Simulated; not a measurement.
## Al12Cl: geometry relaxation (part 1 of 3)

System: Al12Cl (slab, 13 atoms in the cell).
Method: DFT PBE, scalar-relativistic, plane waves, PAW, PAW set soft_1, no spin polarisation.

The structure derives from an entry of the Crystallography Open Database. The input holds or restrains some coordinates. Forces given for the steps count only the free coordinates. Figures and captions count atoms from 1; the log counts them from 0 in places.

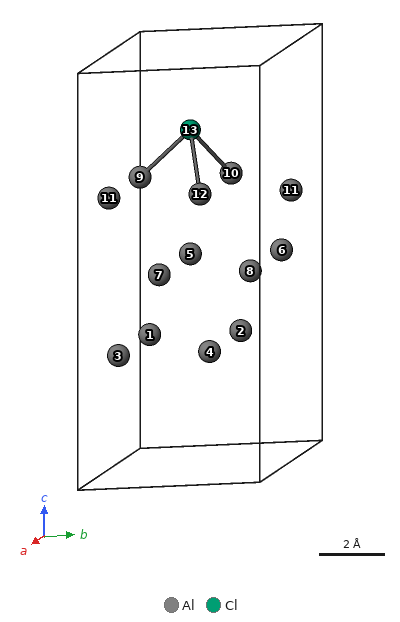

**Figure 1.** The starting structure (ball-and-stick view of the cell of the calculation, with the vacuum cut short, seen slightly off an axis; atoms are numbered from 1 in the order of the input). An atom can appear more than once, as a periodic image.

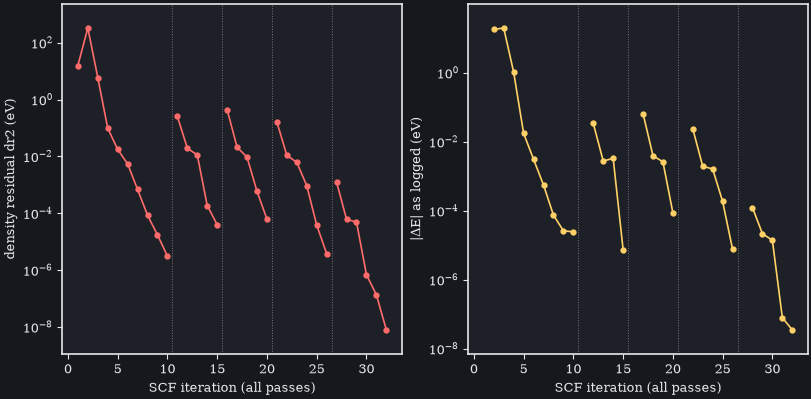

**Figure 2.** Convergence of the self-consistent field: density residual dr2 and size of the energy change against the SCF iteration. The dotted lines part the SCF passes of the relaxation: geometry steps, rejected trials and re-solves on a re-selected basis. The 5 passes take 5 to 10 iterations each, 32 in all.

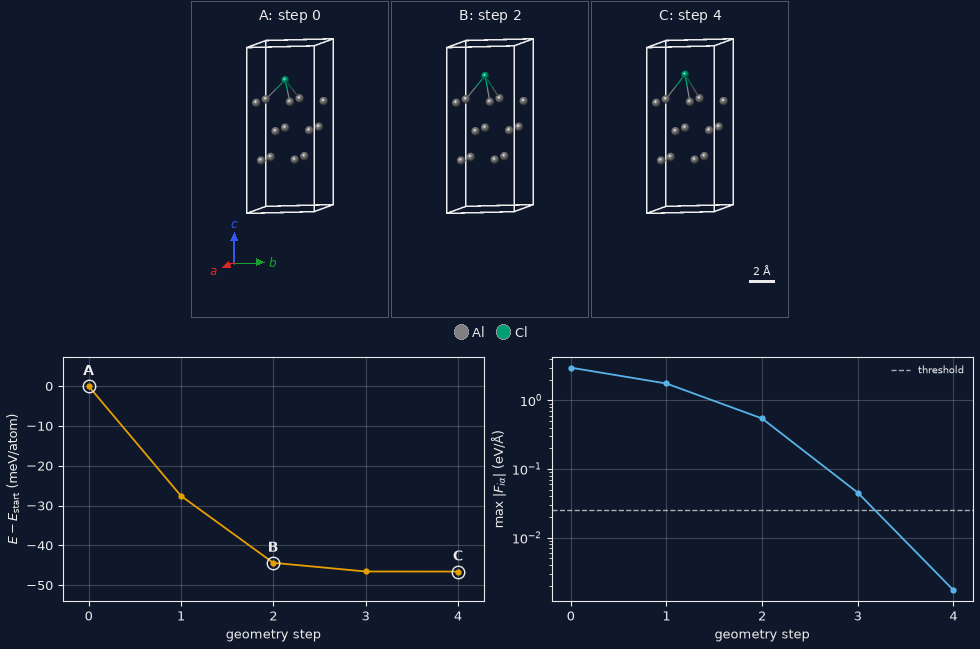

**Figure 3.** Frames of the restrained relaxation (ball-and-stick view of the cell of the calculation, with the vacuum cut short, seen slightly off an axis) above the curves, on which the letters mark them (the first geometry is step 0 here and step 1 in the log).

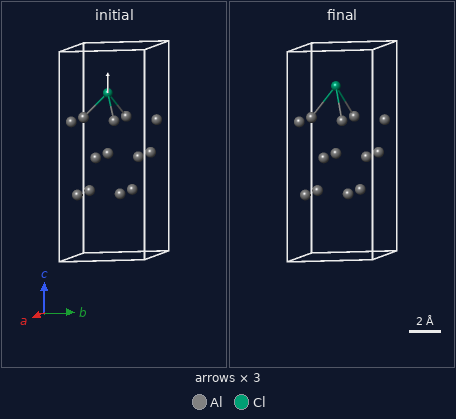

**Figure 4.** Before (left) and after (right) the restrained relaxation, at one scale (ball-and-stick view of the cell of the calculation, with the vacuum cut short, seen slightly off an axis). The white arrows give the displacements, magnified 3 times. The energy falls by 46.6 meV per atom in 4 geometry steps. Largest force component: 3 eV/Å at the start, 0.0017 eV/Å at the end. Cl13 moves most: 0.46 Å. Al stays in place. The cell doesn't change. Among the contacts that change: Al10–Cl13 2.328 → 2.669 Å. Among the angles that change: Al9–Cl13–Al10 75.7° → 64.7°. (Atoms are counted from 1 in the order of the input.)

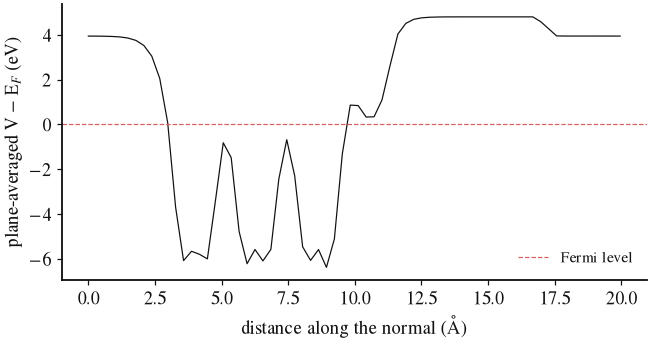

**Figure 5.** Plane average of the electrostatic potential energy of an electron across the cell, from the Fermi level. The vacuum level lies 4.80 eV above the Fermi level on the upper side and 3.94 eV on the lower.

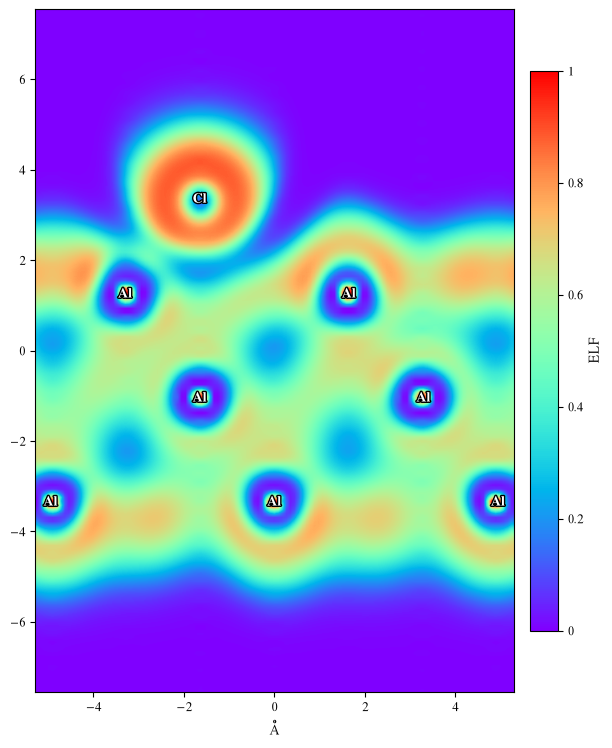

**Figure 6.** ELF on the (110) plane of the calculation cell, a cut from vacuum to vacuum. The section cuts through Al and Cl sites. Al–Cl (2.67 Å): the ELF peaks at about 0.85 in the valence shell of Cl, 0.8 Å from its nucleus, and drops to about 0.45 between the two atoms. The fields are those of the smooth PAW valence density.

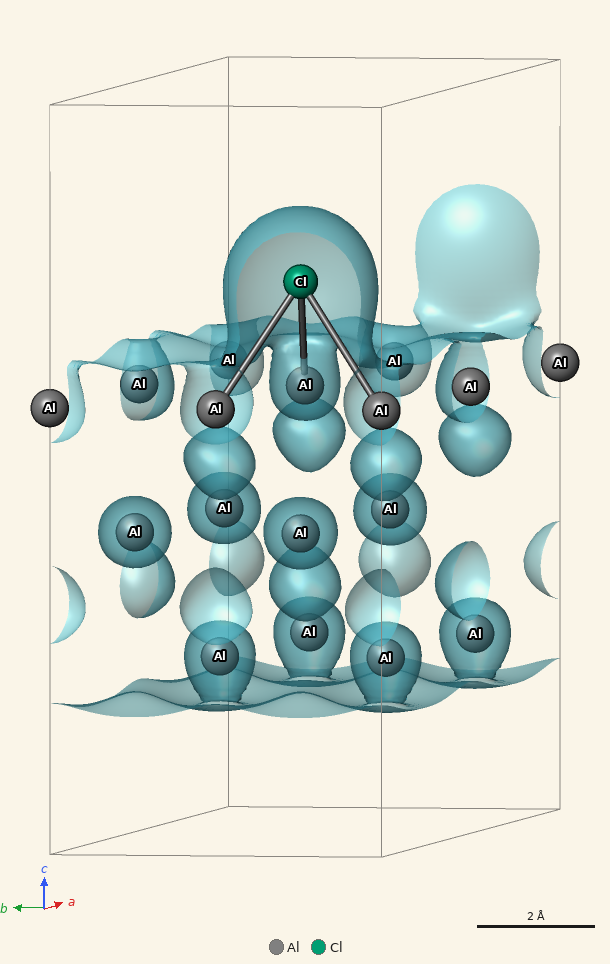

**Figure 7.** Isosurface of the valence electron density at 0.15 e/Å³ (cyan), seen at an oblique angle. Sticks mark near contacts. At this value the density is joined into sheets; it holds about 80 % of the electrons treated as valence. On the grid the lowest density along these lines, outside the cores, is 0.18 e/Å³ (Al–Cl, 2.67 Å).

These pictures come from the run below.

**Input**
```yaml
crystal:
  lattice:
    - [5.7135165838, 0.0, 0.0]
    - [-2.8567582919, 4.9480505065, 0.0]
    - [0.0, 0.0, 20.1013781901]
  atoms:
    - { symbol: Al, position: [0.3333333333, 0.1666666667, 0.198991331] }
    - { symbol: Al, position: [0.3333333333, 0.6666666667, 0.198991331] }
    - { symbol: Al, position: [0.8333333333, 0.1666666667, 0.198991331] }
    - { symbol: Al, position: [0.8333333333, 0.6666666667, 0.198991331] }
    - { symbol: Al, position: [0.1666666667, 0.3333333333, 0.3134471574] }
    - { symbol: Al, position: [0.1666666667, 0.8333333333, 0.3134471574] }
    - { symbol: Al, position: [0.6666666667, 0.3333333333, 0.3134471574] }
    - { symbol: Al, position: [0.6666666667, 0.8333333333, 0.3134471574] }
    - { symbol: Al, position: [0.0, 0.0, 0.4278999235] }
    - { symbol: Al, position: [0.0, 0.5, 0.4278999235] }
    - { symbol: Al, position: [0.5, 0.0, 0.4278999235] }
    - { symbol: Al, position: [0.5, 0.5, 0.4278999235] }
    - { symbol: Cl, position: [0.1666666667, 0.3333333333, 0.5096133065] }
basis:
  ecutwfc: 420
kpoints:
  mp_grid: { grid: [6, 6, 1] }
hamiltonian:
  xc: pbe
  pseudopotentials: { kind: paw, paw: { folder: soft_1 } }
scf:
  occupations: { method: gaussian, width: 0.1 }
output:
  forces: true
  eigenvalues: true
  write_density: true
  write_potential: true
  elf: true
  volumetric_format: npy
relax:
  adjacent_minimum: "off"
  f_tol: 0.025
  max_steps: 16
  constraints:
    - { sites: [0, 1, 2, 3, 4, 5, 6, 7, 8, 9, 10, 11] }
    - { sites: [12], fix: xy }
efield:
  axis: 3
  dipole_correction: true
  ramp_width: 0.04
```

Run as:
```bash
dft run input.yaml --threads 4 --pin off --max-ram 12288MiB --backend cpu --events-out ev --progress --plain --runs-dir out
```

**Output**
```
Engine: dft, aarch64-unknown-linux-gnu
Pseudopotentials: kind: paw
Pseudopotential: Al, paw, valence charge 3, recommended cutoff 420 eV (normal), [file]
Pseudopotential: Cl, paw, valence charge 7, recommended cutoff 420 eV (normal), [file]
Functional definition: PBE
  parameter kappa = 0.804
  parameter beta = 0.06672455060314922
  exchange = pbe_x(kappa = kappa, mu = beta*pi^2/3)
  correlation = pbe_c(beta = beta)
Crystal: 13 atoms, lattice volume = 568.281 Å³
Basis set: ecut = 420 eV, 11155 PW (Γ), exchange–correlation on 80×80×270 points (8 copies of the dense FFT grid, shifted against one another)
Bands: 35, of which v1, the nominal top of the filled ones, is band 22 counted from 1 (21 counted from 0)
Symmetry: 6 space group operations
Space group: P3m1 (ITA 156), of the structure as read, at distance tolerance 8.3e-5 Å
k-points: 7 of 36 (time reversal used)
Non-local potential: Al, projectors of the file, l = 0: 2, l = 1: 2, l = 2: 1
Non-local potential: Cl, projectors of the file, l = 0: 2, l = 1: 2, l = 2: 1
PAW form: soft (Blöchl's): semilocal exchange-correlation on the pseudo side does not see the compensation charge
PAW one-centre angular grid: Al, 110 points (default); XC on 64 Gauss nodes
PAW one-centre angular grid: Cl, 110 points (default); XC on 64 Gauss nodes
Initial density: superposition of atomic densities (neutral atoms: chi_scale 0, normalization atom)
Initial wavefunctions: pseudopotential atomic-orbital guess
Functional: x = pbe(κ = 0.804, μ = 0.2195149727645171), c = pbe(β = 0.06672455060314922)
SCF iter   1: F=—  HF=-7530.513684 eV  |F-HF|=—  |Δ(HF+E_count)|=         —  Δρ=1.92e-2  dr2=1.57e1  ethr=3.10e-3  p=-0.000 e·Å  D=-1.89e-7 V/Å  ΔV_dip=0.00 eV  dr2_dipole=2.89e-1  V_vac-E_F(+/−)=6.42/6.42 eV  ⟨swp⟩=9.9  Hψ=1531  notcnv=0
efield: sawtooth ramp at fractional position 0.8343 (placed from the atoms, in the widest stretch of the axis that holds none; the zero of the levels goes with the place), width 0.0400; the density the first Hamiltonian is built on has a dipole p = -0.000 e·Å; the dipole correction subtracts the counter field D = -1.89e-7 V/Å, which shifts the + side's vacuum level by +0.00 eV against the − side's; the planar-averaged density in the ramp window peaks in size at 1.7e-7 e/Å³
preconditioner: auto → LDOS  [insulator: Δε(μ)=0.264 eV  Ē_g=6.773 eV  σ=0.100 eV  W_gap=0.85  n_scr=52 (ndim 8)  ℏωp=10.0 eV  f_vac=0.481  D(μ)=1.36/eV (n_scr^D=4)  ε∞_Penn≈3.2  β→1.0]
SCF iter   2: F=—  HF=-7548.518641 eV  |F-HF|=—  |Δ(HF+E_count)|=    1.80e1  Δρ=4.44e-2  dr2=3.29e2  ethr=3.10e-3  p=0.481 e·Å  D=1.53e-1 V/Å  ΔV_dip=-3.08 eV  dr2_dipole=1.24e2  V_vac-E_F(+/−)=-1.53/1.55 eV  ⟨swp⟩=16.0  Hψ=2299  notcnv=0  defer=39  recentre
SCF iter   3: F=—  HF=-7528.767730 eV  |F-HF|=—  |Δ(HF+E_count)|=    1.98e1  Δρ=1.17e-2  dr2=5.96e0  ethr=3.10e-3  p=0.040 e·Å  D=1.28e-2 V/Å  ΔV_dip=-0.26 eV  dr2_dipole=1.20e-1  V_vac-E_F(+/−)=5.52/5.77 eV  ⟨swp⟩=10.4  Hψ=1628  notcnv=0  defer=39
SCF iter   4: F=—  HF=-7527.725902 eV  |F-HF|=—  |Δ(HF+E_count)|=    1.04e0  Δρ=2.58e-3  dr2=9.81e-2  ethr=3.10e-3  p=-0.015 e·Å  D=-4.62e-3 V/Å  ΔV_dip=0.09 eV  dr2_dipole=3.33e-2  V_vac-E_F(+/−)=4.14/4.05 eV  ⟨swp⟩=8.4  Hψ=844  notcnv=0  defer=34
SCF iter   5: F=—  HF=-7527.708377 eV  |F-HF|=—  |Δ(HF+E_count)|=   1.75e-2  Δρ=1.06e-3  dr2=1.76e-2  ethr=2.28e-4  p=-0.005 e·Å  D=-1.56e-3 V/Å  ΔV_dip=0.03 eV  dr2_dipole=5.82e-3  V_vac-E_F(+/−)=4.02/3.99 eV  ⟨swp⟩=3.6  Hψ=512  notcnv=0  defer=37
SCF iter   6: F=—  HF=-7527.705276 eV  |F-HF|=—  |Δ(HF+E_count)|=   3.10e-3  Δρ=3.53e-4  dr2=5.42e-3  ethr=4.09e-5  p=0.018 e·Å  D=5.80e-3 V/Å  ΔV_dip=-0.12 eV  dr2_dipole=1.03e-3  V_vac-E_F(+/−)=3.80/3.92 eV  ⟨swp⟩=2.1  Hψ=377  notcnv=0  defer=36
SCF iter   7: F=—  HF=-7527.704721 eV  |F-HF|=—  |Δ(HF+E_count)|=   5.55e-4  Δρ=1.48e-4  dr2=6.89e-4  ethr=1.26e-5  p=0.047 e·Å  D=1.51e-2 V/Å  ΔV_dip=-0.30 eV  dr2_dipole=4.43e-5  V_vac-E_F(+/−)=3.58/3.89 eV  ⟨swp⟩=2.0  Hψ=383  notcnv=0  defer=36
SCF iter   8: F=—  HF=-7527.704796 eV  |F-HF|=—  |Δ(HF+E_count)|=   7.44e-5  Δρ=3.83e-5  dr2=8.47e-5  ethr=1.60e-6  p=0.060 e·Å  D=1.91e-2 V/Å  ΔV_dip=-0.38 eV  dr2_dipole=2.47e-5  V_vac-E_F(+/−)=3.51/3.89 eV  ⟨swp⟩=2.9  Hψ=395  notcnv=0  defer=36
SCF iter   9: F=—  HF=-7527.704770 eV  |F-HF|=—  |Δ(HF+E_count)|=   2.61e-5  Δρ=1.40e-5  dr2=1.73e-5  ethr=3.63e-8  p=0.063 e·Å  D=2.00e-2 V/Å  ΔV_dip=-0.40 eV  dr2_dipole=2.12e-5  V_vac-E_F(+/−)=3.49/3.90 eV  ⟨swp⟩=38.1  Hψ=3836  notcnv=0
SCF iter  10: F=-7527.704792 eV  HF=-7527.704794 eV  |F-HF|=1.58e-6  |Δ(HF+E_count)|=   2.43e-5  Δρ=8.48e-6  dr2=3.10e-6  ethr=3.63e-8  p=0.060 e·Å  D=1.90e-2 V/Å  ΔV_dip=-0.38 eV  dr2_dipole=8.28e-7  V_vac-E_F(+/−)=3.51/3.90 eV  ⟨swp⟩=23.7  Hψ=2700  notcnv=0
SCF 1 converged in 10 iterations: F = -7527.704792 eV  dr2 = 3.10e-6
  greatest PAW one-centre occupation: 0.912 electrons in one spin orbital (limit 2), on the Cl atom at site 12 (counted from 0), in its partial waves of l = 0
relax step   1: F+E_penalty+E_count = -7527.70479239 eV  Δ(F+E_penalty+E_count) = +0.000e0 eV  max|allowed force component| = 2.996e0 eV/Å  Δτ_max = 0.0000 Å  (10 SCF iters, dr2 threshold 1.56e-5 eV, accepted)
Initial density: handed on by an earlier stage of this run
Initial wavefunctions: those handed on with the density
iter 1 solved again at ethr=5.19e-4 eV; its pass at ethr=3.10e-3 eV (dr2=2.23e-1 eV) is discarded
SCF iter   1: F=—  HF=-7528.103153 eV  |F-HF|=—  |Δ(HF+E_count)|=         —  Δρ=2.97e-3  dr2=2.54e-1  ethr=5.19e-4  p=0.060 e·Å  D=1.90e-2 V/Å  ΔV_dip=-0.38 eV  dr2_dipole=9.33e-2  V_vac-E_F(+/−)=3.54/3.92 eV  ⟨swp⟩=1.1  Hψ=976  notcnv=0  defer=34
efield: sawtooth ramp at fractional position 0.8343 (handed on by an earlier solve), width 0.0400; the density the first Hamiltonian is built on has a dipole p = 0.060 e·Å; the dipole correction subtracts the counter field D = 1.90e-2 V/Å, which shifts the + side's vacuum level by -0.38 eV against the − side's; the planar-averaged density in the ramp window peaks in size at 1.1e-6 e/Å³
eigensolver tolerance schedule calibrated: the retry pair's looser diagonalisation under-reported the residual by θ = 0.12 (0.16/decade); ethr = c·dr2/N_el runs at the constant in force after the calibration composes with the one it found (an armed cap, an earlier calibration), c = 4.1e-2
preconditioner: auto → LDOS  [metal: Δε(μ)=0.130 eV  Ē_g=6.571 eV  σ=0.100 eV  W_gap=0.49  n_scr=52 (ndim 8)  ℏωp=10.0 eV  f_vac=0.501  D(μ)=7.38/eV (n_scr^D=38)  β→1.0]
SCF iter   2: F=—  HF=-7528.068975 eV  |F-HF|=—  |Δ(HF+E_count)|=   3.42e-2  Δρ=1.57e-3  dr2=1.94e-2  ethr=2.40e-4  p=0.010 e·Å  D=3.21e-3 V/Å  ΔV_dip=-0.06 eV  dr2_dipole=5.89e-4  V_vac-E_F(+/−)=3.85/3.92 eV  ⟨swp⟩=2.9  Hψ=465  notcnv=0  defer=34
SCF iter   3: F=—  HF=-7528.066228 eV  |F-HF|=—  |Δ(HF+E_count)|=   2.75e-3  Δρ=1.04e-3  dr2=1.12e-2  ethr=1.84e-5  p=0.016 e·Å  D=4.97e-3 V/Å  ΔV_dip=-0.10 eV  dr2_dipole=7.45e-4  V_vac-E_F(+/−)=3.81/3.91 eV  ⟨swp⟩=3.4  Hψ=583  notcnv=0  defer=31
SCF iter   4: F=—  HF=-7528.062936 eV  |F-HF|=—  |Δ(HF+E_count)|=   3.29e-3  Δρ=1.31e-4  dr2=1.86e-4  ethr=1.06e-5  p=0.006 e·Å  D=2.07e-3 V/Å  ΔV_dip=-0.04 eV  dr2_dipole=1.18e-6  V_vac-E_F(+/−)=3.87/3.91 eV  ⟨swp⟩=3.0  Hψ=414  notcnv=0  defer=31
SCF iter   5: F=-7528.062897 eV  HF=-7528.062928 eV  |F-HF|=3.14e-5  |Δ(HF+E_count)|=   7.42e-6  Δρ=4.16e-5  dr2=3.95e-5  ethr=9.45e-8  p=0.006 e·Å  D=1.76e-3 V/Å  ΔV_dip=-0.04 eV  dr2_dipole=8.17e-6  V_vac-E_F(+/−)=3.88/3.91 eV  ⟨swp⟩=25.1  Hψ=3172  notcnv=0
SCF 2 converged in 5 iterations: F = -7528.062897 eV  dr2 = 3.95e-5
  greatest PAW one-centre occupation: 0.911 electrons in one spin orbital (limit 2), on the Cl atom at site 12 (counted from 0), in its partial waves of l = 0
relax step   2: F+E_penalty+E_count = -7528.06289694 eV  Δ(F+E_penalty+E_count) = -3.581e-1 eV  max|allowed force component| = 1.760e0 eV/Å  Δτ_max = 0.1522 Å  (5 SCF iters, dr2 threshold 1.00e-4 eV, accepted)
iter 1 solved again at ethr=8.98e-4 eV; its pass at ethr=3.10e-3 eV (dr2=3.86e-1 eV) is discarded
```

Timing: the PBE relaxation behind this (13 atoms in its input) took 18 s on 4 threads of Arm Neoverse V2, with a peak memory of 0.84 GiB. The host was shared with other jobs. The program was a development build.
